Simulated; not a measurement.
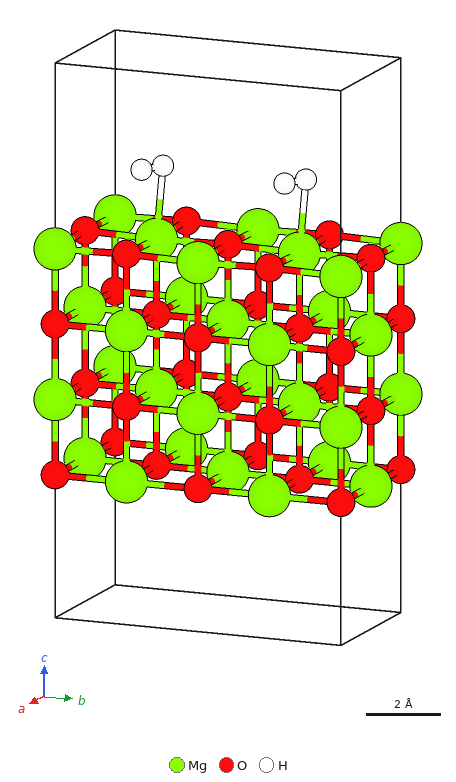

*The starting structure (ball-and-stick view of the 1 × 2 repeat of the cell, with the vacuum cut short, seen slightly off an axis). An atom can appear more than once, as a periodic image.*

## Geometry relaxation of Mg$_{4}$HO$_{4}$ (part 1 of 3)

Mg$_{4}$HO$_{4}$ (slab, 18 atoms in the cell), computed with DFT PBE+D3(BJ), scalar-relativistic, plane waves, PAW, no spin polarisation.

The structure derives from an entry of the Crystallography Open Database. The input holds or restrains some coordinates. Forces given for the steps count only the free coordinates.

### Input
```yaml
crystal:
  lattice:
    - [4.2080239561, 0.0, 0.0]
    - [0.0, 4.2080239561, 0.0]
    - [0.0, 0.0, 25.3120359342]
  atoms:
    - { symbol: Mg, position: [0.0, 0.5, 0.3358086257] }
    - { symbol: Mg, position: [0.5, 0.0, 0.3358086257] }
    - { symbol: O, position: [0.0, 0.0, 0.3358086257] }
    - { symbol: O, position: [0.5, 0.5, 0.3358086257] }
    - { symbol: Mg, position: [0.5, 0.5, 0.4189316104] }
    - { symbol: Mg, position: [0.0, 0.0, 0.4189316104] }
    - { symbol: O, position: [0.5, 0.0, 0.4189316104] }
    - { symbol: O, position: [0.0, 0.5, 0.4189316104] }
    - { symbol: Mg, position: [0.0, 0.5, 0.5023983517] }
    - { symbol: Mg, position: [0.5, 0.0, 0.5023983517] }
    - { symbol: O, position: [0.0, 0.0, 0.5021683937] }
    - { symbol: O, position: [0.5, 0.5, 0.5021683937] }
    - { symbol: Mg, position: [0.5, 0.5, 0.5849856228] }
    - { symbol: Mg, position: [0.0, 0.0, 0.5849856228] }
    - { symbol: O, position: [0.5, 0.0, 0.5869732731] }
    - { symbol: O, position: [0.0, 0.5, 0.5869732731] }
    - { symbol: H, position: [0.75, 0.5, 0.6707278951] }
    - { symbol: H, position: [0.5929516509, 0.5842738304, 0.6707278951] }
basis:
  ecutwfc: 420
kpoints:
  mp_grid: { grid: [6, 6, 1] }
hamiltonian:
  xc: pbe
  dispersion: d3bj
scf:
  occupations: { method: gaussian, width: 0.05 }
output:
  forces: true
  eigenvalues: true
  write_density: true
  write_potential: true
  elf: true
  volumetric_format: npy
relax:
  adjacent_minimum: "off"
  f_tol: 0.03
  max_steps: 70
  constraints: [{ sites: [0, 1, 2, 3, 4, 5, 6, 7] }]
efield:
  axis: 3
  dipole_correction: true
```

Run as:
```bash
dft run input.yaml --threads 8 --pin off --max-ram 22528MiB --backend cpu --events-out ev --progress --plain --runs-dir out
```

### Output
```
Engine: dft, x86_64-unknown-linux-gnu
Pseudopotentials: kind: paw
Pseudopotential: Mg, paw, valence charge 10, recommended cutoff 420 eV (normal), Mg.paw
Pseudopotential: O, paw, valence charge 6, recommended cutoff 420 eV (normal), O.paw
Pseudopotential: H, paw, valence charge 1, recommended cutoff 420 eV (normal), H.paw
Functional definition: PBE
  parameter kappa = 0.804
  parameter beta = 0.06672455060314922
  exchange = pbe_x(kappa = kappa, mu = beta*pi^2/3)
  correlation = pbe_c(beta = beta)
Crystal: 18 atoms, lattice volume = 448.212 Å³
Basis set: ecut = 420 eV, 8673 PW (Γ), exchange–correlation on 60×60×360 points (8 copies of the dense FFT grid, shifted against one another)
Bands: 83, of which v1, the nominal top of the filled ones, is band 65 counted from 1 (64 counted from 0)
Symmetry: 1 space group operations
Space group: P1 (ITA 1), of the structure as read, at distance tolerance 7.7e-5 Å
k-points: 20 of 36 (time reversal used)
Non-local potential: Mg, projectors of the file, l = 0: 3, l = 1: 2, l = 2: 1
Non-local potential: O, projectors of the file, l = 0: 2, l = 1: 2, l = 2: 1
Non-local potential: H, projectors of the file, l = 0: 2, l = 1: 1
PAW form: soft (Blöchl's): semilocal exchange-correlation on the pseudo side does not see the compensation charge
PAW one-centre angular grid: Mg, 110 points (default); XC on 64 Gauss nodes
PAW one-centre angular grid: O, 110 points (default); XC on 64 Gauss nodes
PAW one-centre angular grid: H, 110 points (default); XC on 64 Gauss nodes
Initial density: superposition of atomic densities (neutral atoms: chi_scale 0, normalization atom), corrected by the library's trained network
Initial wavefunctions: pseudopotential atomic-orbital guess
Functional: x = pbe(κ = 0.804, μ = 0.2195149727645171), c = pbe(β = 0.06672455060314922)
SCF iter   1: F=—  HF=-19986.502033 eV  |F-HF|=—  |Δ(HF+E_count)|=         —  Δρ=1.89e-3  dr2=9.89e-2  ethr=1.77e-3  p=-0.133 e·Å  D=-5.36e-2 V/Å  ΔV_dip=1.36 eV  dr2_dipole=2.27e-2  V_vac-E_F(+/−)=4.39/3.03 eV  ⟨swp⟩=7.8  Hψ=7597  notcnv=0  defer=110
efield: sawtooth ramp at fractional position 0.9533 (placed from the atoms, in the widest stretch of the axis that holds none; the zero of the levels goes with the place), width 0.1000; the density the first Hamiltonian is built on has a dipole p = -0.133 e·Å; the dipole correction subtracts the counter field D = -5.36e-2 V/Å, which shifts the + side's vacuum level by +1.36 eV against the − side's; the planar-averaged density in the ramp window peaks in size at 5.1e-5 e/Å³
preconditioner: auto → Resta (q_TF=auto, 2.220 Å⁻¹)  ε∞=2.1  [insulator: Δε(μ)=2.953 eV  Ē_g=13.367 eV  σ=0.050 eV  W_gap=1.00  n_scr=88 (ndim 8)  ℏωp=14.2 eV  f_vac=0.600  D(μ)=0.00/eV (n_scr^D=0)  ε∞_Penn≈2.1  vacuum switching on, ρ_ref=1.3e-2 e/Å³]
SCF iter   2: F=—  HF=-19986.463052 eV  |F-HF|=—  |Δ(HF+E_count)|=   3.90e-2  Δρ=1.22e-3  dr2=1.34e-2  ethr=7.61e-5  p=-0.053 e·Å  D=-2.13e-2 V/Å  ΔV_dip=0.54 eV  dr2_dipole=1.49e-3  V_vac-E_F(+/−)=3.70/3.16 eV  ⟨swp⟩=2.6  Hψ=2619  notcnv=0  defer=231
SCF iter   3: F=—  HF=-19986.457476 eV  |F-HF|=—  |Δ(HF+E_count)|=   5.58e-3  Δρ=7.39e-4  dr2=2.23e-3  ethr=1.03e-5  p=-0.025 e·Å  D=-1.02e-2 V/Å  ΔV_dip=0.26 eV  dr2_dipole=1.12e-5  V_vac-E_F(+/−)=3.39/3.14 eV  ⟨swp⟩=2.2  Hψ=2800  notcnv=0  defer=233
SCF iter   4: F=—  HF=-19986.457359 eV  |F-HF|=—  |Δ(HF+E_count)|=   1.17e-4  Δρ=5.08e-4  dr2=8.95e-4  ethr=1.72e-6  p=-0.023 e·Å  D=-9.12e-3 V/Å  ΔV_dip=0.23 eV  dr2_dipole=5.46e-7  V_vac-E_F(+/−)=3.35/3.12 eV  ⟨swp⟩=2.0  Hψ=2163  notcnv=0  defer=233
SCF iter   5: F=—  HF=-19986.457217 eV  |F-HF|=—  |Δ(HF+E_count)|=   1.42e-4  Δρ=8.67e-5  dr2=2.37e-5  ethr=6.89e-7  p=-0.022 e·Å  D=-8.69e-3 V/Å  ΔV_dip=0.22 eV  dr2_dipole=1.46e-7  V_vac-E_F(+/−)=3.33/3.11 eV  ⟨swp⟩=2.1  Hψ=2262  notcnv=0  defer=233
SCF iter   6: F=-19986.457218 eV  HF=-19986.457220 eV  |F-HF|=1.97e-6  |Δ(HF+E_count)|=   2.12e-6  Δρ=4.10e-5  dr2=5.52e-6  ethr=1.73e-8  p=-0.022 e·Å  D=-8.77e-3 V/Å  ΔV_dip=0.22 eV  dr2_dipole=2.03e-8  V_vac-E_F(+/−)=3.33/3.11 eV  ⟨swp⟩=30.1  Hψ=19440  notcnv=0
SCF 1 converged in 6 iterations: F = -19986.457218 eV  dr2 = 5.52e-6
  greatest PAW one-centre occupation: 1.000 electrons in one spin orbital (limit 2), on the Mg atom at site 4 (counted from 0), in its partial waves of l = 0
relax step   1: F+E_penalty+E_count = -19986.45721765 eV  Δ(F+E_penalty+E_count) = +0.000e0 eV  max|allowed force component| = 4.278e-1 eV/Å  Δτ_max = 0.0000 Å  (6 SCF iters, dr2 threshold 2.25e-5 eV, accepted)
Initial density: handed on by an earlier stage of this run
Initial wavefunctions: those handed on with the density
iter 1 solved again at ethr=7.40e-5 eV; its pass at ethr=3.10e-3 eV (dr2=9.61e-2 eV) is discarded
SCF iter   1: F=—  HF=-19986.544948 eV  |F-HF|=—  |Δ(HF+E_count)|=         —  Δρ=6.24e-3  dr2=9.90e-2  ethr=7.40e-5  p=-0.022 e·Å  D=-8.77e-3 V/Å  ΔV_dip=0.22 eV  dr2_dipole=2.21e-5  V_vac-E_F(+/−)=3.34/3.11 eV  ⟨swp⟩=2.0  Hψ=5340  notcnv=0  defer=223
efield: sawtooth ramp at fractional position 0.9533 (handed on by an earlier solve), width 0.1000; the density the first Hamiltonian is built on has a dipole p = -0.022 e·Å; the dipole correction subtracts the counter field D = -8.77e-3 V/Å, which shifts the + side's vacuum level by +0.22 eV against the − side's; the planar-averaged density in the ramp window peaks in size at 8.7e-6 e/Å³
preconditioner: auto → Resta (q_TF=auto, 2.220 Å⁻¹)  ε∞=2.2  [insulator: Δε(μ)=3.411 eV  Ē_g=13.095 eV  σ=0.050 eV  W_gap=1.00  n_scr=88 (ndim 8)  ℏωp=14.2 eV  f_vac=0.599  D(μ)=0.00/eV (n_scr^D=0)  ε∞_Penn≈2.2  vacuum switching on, ρ_ref=1.2e-2 e/Å³]
SCF iter   2: F=—  HF=-19986.526382 eV  |F-HF|=—  |Δ(HF+E_count)|=   1.86e-2  Δρ=2.79e-3  dr2=1.82e-2  ethr=7.40e-5  p=-0.026 e·Å  D=-1.04e-2 V/Å  ΔV_dip=0.26 eV  dr2_dipole=2.89e-6  V_vac-E_F(+/−)=3.37/3.11 eV  ⟨swp⟩=2.0  Hψ=2030  notcnv=0  defer=223
SCF iter   3: F=—  HF=-19986.524590 eV  |F-HF|=—  |Δ(HF+E_count)|=   1.79e-3  Δρ=4.53e-4  dr2=6.99e-4  ethr=1.40e-5  p=-0.026 e·Å  D=-1.06e-2 V/Å  ΔV_dip=0.27 eV  dr2_dipole=1.11e-6  V_vac-E_F(+/−)=3.38/3.12 eV  ⟨swp⟩=3.0  Hψ=2050  notcnv=0  defer=223
SCF iter   4: F=—  HF=-19986.523194 eV  |F-HF|=—  |Δ(HF+E_count)|=   1.40e-3  Δρ=3.72e-4  dr2=5.11e-4  ethr=5.38e-7  p=-0.025 e·Å  D=-9.97e-3 V/Å  ΔV_dip=0.25 eV  dr2_dipole=1.56e-7  V_vac-E_F(+/−)=3.36/3.11 eV  ⟨swp⟩=2.9  Hψ=2340  notcnv=0  defer=238
SCF iter   5: F=—  HF=-19986.523102 eV  |F-HF|=—  |Δ(HF+E_count)|=   9.21e-5  Δρ=9.44e-5  dr2=3.50e-5  ethr=3.93e-7  p=-0.024 e·Å  D=-9.70e-3 V/Å  ΔV_dip=0.25 eV  dr2_dipole=2.44e-9  V_vac-E_F(+/−)=3.36/3.11 eV  ⟨swp⟩=2.0  Hψ=1960  notcnv=0  defer=238
SCF iter   6: F=-19986.523095 eV  HF=-19986.523097 eV  |F-HF|=2.27e-6  |Δ(HF+E_count)|=   4.66e-6  Δρ=3.19e-5  dr2=3.76e-6  ethr=8.80e-9  p=-0.024 e·Å  D=-9.63e-3 V/Å  ΔV_dip=0.24 eV  dr2_dipole=3.97e-11  V_vac-E_F(+/−)=3.36/3.11 eV  ⟨swp⟩=25.7  Hψ=17608  notcnv=0
SCF 2 converged in 6 iterations: F = -19986.523095 eV  dr2 = 3.76e-6
[... from here on the iterations of each SCF are left out, up to the last one ...]
relax step   2: F+E_penalty+E_count = -19986.52309519 eV  Δ(F+E_penalty+E_count) = -6.588e-2 eV  max|allowed force component| = 3.894e-1 eV/Å  Δτ_max = 0.1946 Å  (6 SCF iters, dr2 threshold 1.14e-5 eV, accepted)
efield: sawtooth ramp at fractional position 0.9533 (handed on by an earlier solve), width 0.1000; the density the first Hamiltonian is built on has a dipole p = -0.024 e·Å; the dipole correction subtracts the counter field D = -9.63e-3 V/Å, which shifts the + side's vacuum level by +0.24 eV against the − side's; the planar-averaged density in the ramp window peaks in size at 9.1e-6 e/Å³
preconditioner: auto → Resta (q_TF=auto, 2.220 Å⁻¹)  ε∞=2.2  [insulator: Δε(μ)=3.404 eV  Ē_g=13.083 eV  σ=0.050 eV  W_gap=1.00  n_scr=88 (ndim 8)  ℏωp=14.2 eV  f_vac=0.597  D(μ)=0.00/eV (n_scr^D=0)  ε∞_Penn≈2.2  vacuum switching on, ρ_ref=1.2e-2 e/Å³]
SCF 3 converged in 7 iterations: F = -19986.549828 eV  dr2 = 1.32e-7
relax step   3: F+E_penalty+E_count = -19986.54982806 eV  Δ(F+E_penalty+E_count) = -2.673e-2 eV  max|allowed force component| = 2.177e-1 eV/Å  Δτ_max = 0.1911 Å  (7 SCF iters, dr2 threshold 9.48e-6 eV, accepted)
efield: sawtooth ramp at fractional position 0.9533 (handed on by an earlier solve), width 0.1000; the density the first Hamiltonian is built on has a dipole p = -0.021 e·Å; the dipole correction subtracts the counter field D = -8.61e-3 V/Å, which shifts the + side's vacuum level by +0.22 eV against the − side's; the planar-averaged density in the ramp window peaks in size at 8.4e-6 e/Å³
preconditioner: auto → Resta (q_TF=auto, 2.220 Å⁻¹)  ε∞=2.2  [insulator: Δε(μ)=3.399 eV  Ē_g=13.055 eV  σ=0.050 eV  W_gap=1.00  n_scr=88 (ndim 8)  ℏωp=14.2 eV  f_vac=0.596  D(μ)=0.00/eV (n_scr^D=0)  ε∞_Penn≈2.2  vacuum switching on, ρ_ref=1.2e-2 e/Å³]
SCF 4 converged in 5 iterations: F = -19986.561146 eV  dr2 = 7.03e-6
relax step   4: F+E_penalty+E_count = -19986.56114561 eV  Δ(F+E_penalty+E_count) = -1.132e-2 eV  max|allowed force component| = 5.757e-2 eV/Å  Δτ_max = 0.2000 Å  (5 SCF iters, dr2 threshold 1.48e-5 eV, accepted)
efield: sawtooth ramp at fractional position 0.9533 (handed on by an earlier solve), width 0.1000; the density the first Hamiltonian is built on has a dipole p = -0.023 e·Å; the dipole correction subtracts the counter field D = -9.11e-3 V/Å, which shifts the + side's vacuum level by +0.23 eV against the − side's; the planar-averaged density in the ramp window peaks in size at 7.1e-6 e/Å³
preconditioner: auto → Resta (q_TF=auto, 2.220 Å⁻¹)  ε∞=2.2  [insulator: Δε(μ)=3.399 eV  Ē_g=13.077 eV  σ=0.050 eV  W_gap=1.00  n_scr=88 (ndim 8)  ℏωp=14.2 eV  f_vac=0.595  D(μ)=0.00/eV (n_scr^D=0)  ε∞_Penn≈2.2  vacuum switching on, ρ_ref=1.2e-2 e/Å³]
SCF 5 converged in 9 iterations: F = -19986.562492 eV  dr2 = 1.39e-9
relax step   5: F+E_penalty+E_count = -19986.56249213 eV  Δ(F+E_penalty+E_count) = -1.347e-3 eV  max|allowed force component| = 7.865e-2 eV/Å  Δτ_max = 0.1090 Å  (9 SCF iters, accepted)
efield: sawtooth ramp at fractional position 0.9533 (handed on by an earlier solve), width 0.1000; the density the first Hamiltonian is built on has a dipole p = -0.033 e·Å; the dipole correction subtracts the counter field D = -1.32e-2 V/Å, which shifts the + side's vacuum level by +0.34 eV against the − side's; the planar-averaged density in the ramp window peaks in size at 7.1e-6 e/Å³
preconditioner: auto → Resta (q_TF=auto, 2.220 Å⁻¹)  ε∞=2.2  [insulator: Δε(μ)=3.373 eV  Ē_g=13.110 eV  σ=0.050 eV  W_gap=1.00  n_scr=88 (ndim 8)  ℏωp=14.2 eV  f_vac=0.595  D(μ)=0.00/eV (n_scr^D=0)  ε∞_Penn≈2.2  vacuum switching on, ρ_ref=1.2e-2 e/Å³]
SCF 6 converged in 8 iterations: F = -19986.563487 eV  dr2 = 1.06e-9
relax step   6: F+E_penalty+E_count = -19986.56348729 eV  Δ(F+E_penalty+E_count) = -9.952e-4 eV  max|allowed force component| = 5.249e-2 eV/Å  Δτ_max = 0.0714 Å  (8 SCF iters, accepted)
efield: sawtooth ramp at fractional position 0.9533 (handed on by an earlier solve), width 0.1000; the density the first Hamiltonian is built on has a dipole p = -0.018 e·Å; the dipole correction subtracts the counter field D = -7.31e-3 V/Å, which shifts the + side's vacuum level by +0.19 eV against the − side's; the planar-averaged density in the ramp window peaks in size at 7.2e-6 e/Å³
preconditioner: auto → Resta (q_TF=auto, 2.220 Å⁻¹)  ε∞=2.2  [insulator: Δε(μ)=3.411 eV  Ē_g=13.083 eV  σ=0.050 eV  W_gap=1.00  n_scr=88 (ndim 8)  ℏωp=14.2 eV  f_vac=0.595  D(μ)=0.00/eV (n_scr^D=0)  ε∞_Penn≈2.2  vacuum switching on, ρ_ref=1.2e-2 e/Å³]
SCF 7 converged in 6 iterations: F = -19986.563979 eV  dr2 = 1.29e-7
relax step   7: F+E_penalty+E_count = -19986.56397922 eV  Δ(F+E_penalty+E_count) = -4.919e-4 eV  max|allowed force component| = 4.666e-3 eV/Å  Δτ_max = 0.0399 Å  (6 SCF iters, dr2 threshold 1.23e-6 eV, accepted)
efield: sawtooth ramp at fractional position 0.9533 (handed on by an earlier solve), width 0.1000; the density the first Hamiltonian is built on has a dipole p = -0.024 e·Å; the dipole correction subtracts the counter field D = -9.79e-3 V/Å, which shifts the + side's vacuum level by +0.25 eV against the − side's; the planar-averaged density in the ramp window peaks in size at 7.1e-6 e/Å³
preconditioner: auto → Resta (q_TF=auto, 2.220 Å⁻¹)  ε∞=2.2  [insulator: Δε(μ)=3.396 eV  Ē_g=13.107 eV  σ=0.050 eV  W_gap=1.00  n_scr=88 (ndim 8)  ℏωp=14.2 eV  f_vac=0.595  D(μ)=0.00/eV (n_scr^D=0)  ε∞_Penn≈2.2  vacuum switching on, ρ_ref=1.2e-2 e/Å³]
SCF 8 converged in 3 iterations: F = -19986.563979 eV  dr2 = 3.09e-8
relax step   8: F+E_penalty+E_count = -19986.56397929 eV  Δ(F+E_penalty+E_count) = -6.787e-8 eV  max|allowed force component| = 4.695e-3 eV/Å  Δτ_max = 0.0000 Å  (3 SCF iters, accepted)
efield: sawtooth ramp at fractional position 0.9533 (handed on by an earlier solve), width 0.1000; the density the first Hamiltonian is built on has a dipole p = -0.024 e·Å; the dipole correction subtracts the counter field D = -9.78e-3 V/Å, which shifts the + side's vacuum level by +0.25 eV against the − side's; the planar-averaged density in the ramp window peaks in size at 7.2e-6 e/Å³
preconditioner: auto → Resta (q_TF=auto, 2.220 Å⁻¹)  ε∞=2.2  [insulator: Δε(μ)=3.397 eV  Ē_g=13.097 eV  σ=0.050 eV  W_gap=1.00  n_scr=88 (ndim 8)  ℏωp=14.2 eV  f_vac=0.595  D(μ)=0.00/eV (n_scr^D=0)  ε∞_Penn≈2.2  vacuum switching on, ρ_ref=1.2e-2 e/Å³]
SCF 9 converged in 8 iterations: F = -19986.564094 eV  dr2 = 6.05e-10
relax step   9: F+E_penalty+E_count = -19986.56409360 eV  Δ(F+E_penalty+E_count) = -1.143e-4 eV  max|allowed force component| = 4.542e-2 eV/Å  Δτ_max = 0.0425 Å  (8 SCF iters, accepted)
efield: sawtooth ramp at fractional position 0.9533 (handed on by an earlier solve), width 0.1000; the density the first Hamiltonian is built on has a dipole p = -0.025 e·Å; the dipole correction subtracts the counter field D = -9.92e-3 V/Å, which shifts the + side's vacuum level by +0.25 eV against the − side's; the planar-averaged density in the ramp window peaks in size at 7.2e-6 e/Å³
preconditioner: auto → Resta (q_TF=auto, 2.220 Å⁻¹)  ε∞=2.2  [insulator: Δε(μ)=3.396 eV  Ē_g=13.102 eV  σ=0.050 eV  W_gap=1.00  n_scr=88 (ndim 8)  ℏωp=14.2 eV  f_vac=0.595  D(μ)=0.00/eV (n_scr^D=0)  ε∞_Penn≈2.2  vacuum switching on, ρ_ref=1.2e-2 e/Å³]
SCF 10 converged in 4 iterations: F = -19986.564157 eV  dr2 = 9.73e-7
relax step  10: F+E_penalty+E_count = -19986.56415719 eV  Δ(F+E_penalty+E_count) = -6.359e-5 eV  max|allowed force component| = 2.334e-2 eV/Å  Δτ_max = 0.0196 Å  (4 SCF iters, dr2 threshold 2.06e-6 eV, accepted)
iter 1 solved again at ethr=9.18e-10 eV; its pass at ethr=3.10e-3 eV (dr2=1.19e-6 eV) is discarded
SCF iter   1: F=—  HF=-19986.565632 eV  |F-HF|=—  |Δ(HF+E_count)|=         —  Δρ=2.14e-5  dr2=1.21e-6  ethr=9.18e-10  p=-0.025 e·Å  D=-9.90e-3 V/Å  ΔV_dip=0.25 eV  dr2_dipole=1.07e-8  V_vac-E_F(+/−)=3.36/3.11 eV  ⟨swp⟩=2.5  Hψ=4947  notcnv=0
efield: sawtooth ramp at fractional position 0.9533 (handed on by an earlier solve), width 0.1000; the density the first Hamiltonian is built on has a dipole p = -0.025 e·Å; the dipole correction subtracts the counter field D = -9.90e-3 V/Å, which shifts the + side's vacuum level by +0.25 eV against the − side's; the planar-averaged density in the ramp window peaks in size at 7.3e-6 e/Å³
preconditioner: auto → Resta (q_TF=auto, 2.220 Å⁻¹)  ε∞=2.2  [insulator: Δε(μ)=3.395 eV  Ē_g=13.107 eV  σ=0.050 eV  W_gap=1.00  n_scr=88 (ndim 8)  ℏωp=14.2 eV  f_vac=0.595  D(μ)=0.00/eV (n_scr^D=0)  ε∞_Penn≈2.2  vacuum switching on, ρ_ref=1.2e-2 e/Å³]
SCF iter   2: F=—  HF=-19986.564158 eV  |F-HF|=—  |Δ(HF+E_count)|=   1.47e-3  Δρ=9.84e-6  dr2=3.10e-7  ethr=9.18e-10  p=-0.024 e·Å  D=-9.88e-3 V/Å  ΔV_dip=0.25 eV  dr2_dipole=7.33e-9  V_vac-E_F(+/−)=3.36/3.11 eV  ⟨swp⟩=3.2  Hψ=3225  notcnv=0
SCF iter   3: F=-19986.564158 eV  HF=-19986.564158 eV  |F-HF|=3.18e-8  |Δ(HF+E_count)|=   2.60e-8  Δρ=3.90e-6  dr2=3.56e-8  ethr=7.69e-11  p=-0.024 e·Å  D=-9.89e-3 V/Å  ΔV_dip=0.25 eV  dr2_dipole=1.77e-9  V_vac-E_F(+/−)=3.36/3.11 eV  ⟨swp⟩=11.2  Hψ=11167  notcnv=0
SCF 11 converged in 3 iterations: F = -19986.564158 eV  dr2 = 3.56e-8
relax step  11: F+E_penalty+E_count = -19986.56415778 eV  Δ(F+E_penalty+E_count) = -5.896e-7 eV  max|allowed force component| = 2.342e-2 eV/Å  Δτ_max = 0.0000 Å  (3 SCF iters, accepted)
```

Run time: the PBE+D3(BJ) relaxation behind this (18 atoms in its input) took 81 s on 8 threads of Intel Xeon Platinum 8488C (Sapphire Rapids), with a peak memory of 1.9 GiB. The host was shared, so the time is rough. The program was a development build.
